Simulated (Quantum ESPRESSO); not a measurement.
# Electron–phonon coupling in Ta

Ta (space group Im3̄m, No. 229); a = 3.320 Å. Computed with PBE in Quantum ESPRESSO: phonons by linear response on 4 × 4 × 4 wavevectors, at the computed lattice constants.

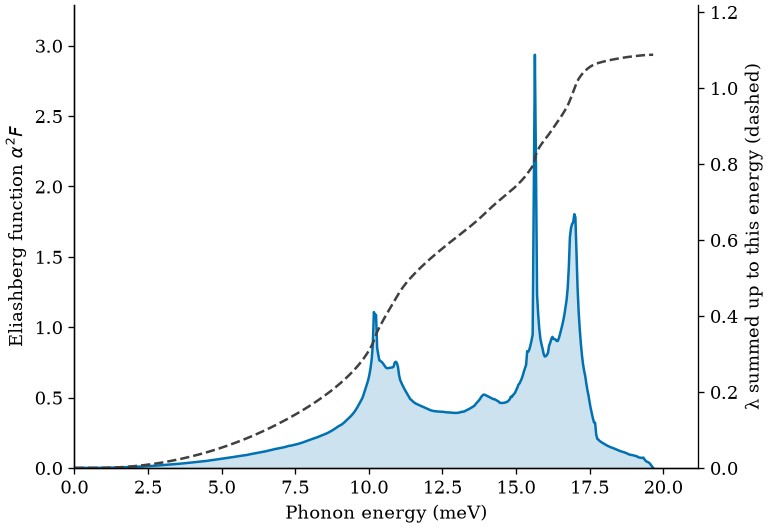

α²F counts the phonons at each energy, weighted by how strongly they scatter electrons at the Fermi level; λ is twice the integral of α²F(ω)/ω. The dashed line ends at λ = 1.09. Phonons under 12.0 meV supply half of it. The logarithmic mean of the phonon energies, weighted by the coupling, is 11.2 meV. With μ* = 0.1 for the Coulomb repulsion the Allen–Dynes formula turns these numbers into a superconducting transition near 11 K, an estimate that depends strongly on λ and μ*. The measured transition lies at 4.47 K.

Spin–orbit coupling is left out; with Ta in the crystal it can change these values noticeably.

Measured cost of this study's runs, whether or not they are used above (PBE, Ta, 1 atom, k-mesh 16×16×16, cutoff 58 Ry, q-mesh 4×4×4), on shared hosts:

| program | run | hardware | wall time |
| --- | --- | --- | --- |
| Quantum ESPRESSO's ph.x | phonons by linear response | 8 MPI ranks of Arm Neoverse V2 | 26 min |
| Quantum ESPRESSO's matdyn.x | phonon density of states, Eliashberg function | 1 thread of Arm Neoverse V2 | 21 s |

Each time is that of one step. Some steps read the files of earlier runs, which need not all be listed here.

[This study's Quantum ESPRESSO runs used version 7.5.]
